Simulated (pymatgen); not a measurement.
# X-ray powder lines of ZnGeAs₂

ZnGeAs₂ is tetragonal, space group I4̄2d (No. 122). This is a computed pattern, not a measured one: kinematic X-ray intensities for Cu Kα₁ radiation (1.5406 Å) from 5° to 60°, with B factors of 1.3 to 1.4 Å² and neutral spherical atoms. Lines under 1 % of the strongest are left out.

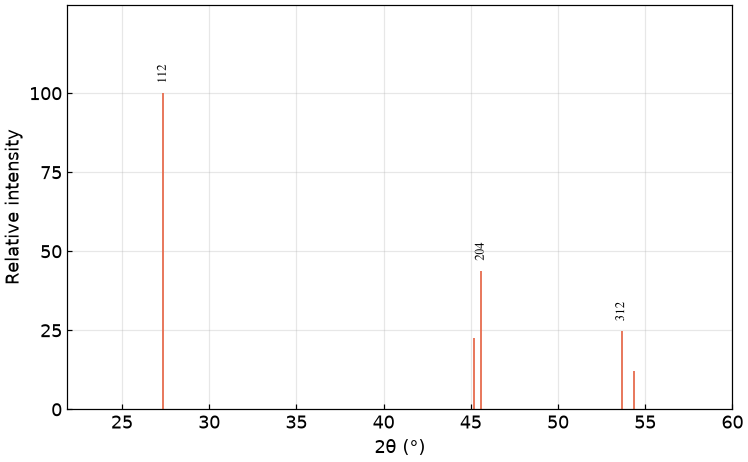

**Which spacing of lattice planes gives the strongest line?** d = λ / (2 sin θ) = 1.5406 / (2 × sin 13.690°) = 3.255 Å; the planes are (112).

**(220) stands at 45.19° and (112) at 27.38°. What are a and c of this tetragonal cell?** (220) gives a = d√(h² + k²) = 2.005 × 2.828 = 5.67 Å. With it (112), at d = 3.255 Å, leaves l²/c² = 1/d² − (h² + k²)/a² = 0.0322 Å⁻², so c = 11.15 Å.

**Where would the line at 45.60° stand with Cr Kα radiation (2.291 Å)?** The spacing stays at 1.988 Å, so sin θ = 2.291 / (2 × 1.988) = 0.5762 and 2θ = 70.4°.

Cost of the run (pymatgen, X-ray powder pattern, ZnGeAs2): 1.3 s of wall time on 1 thread of Arm Neoverse V2, shared host.
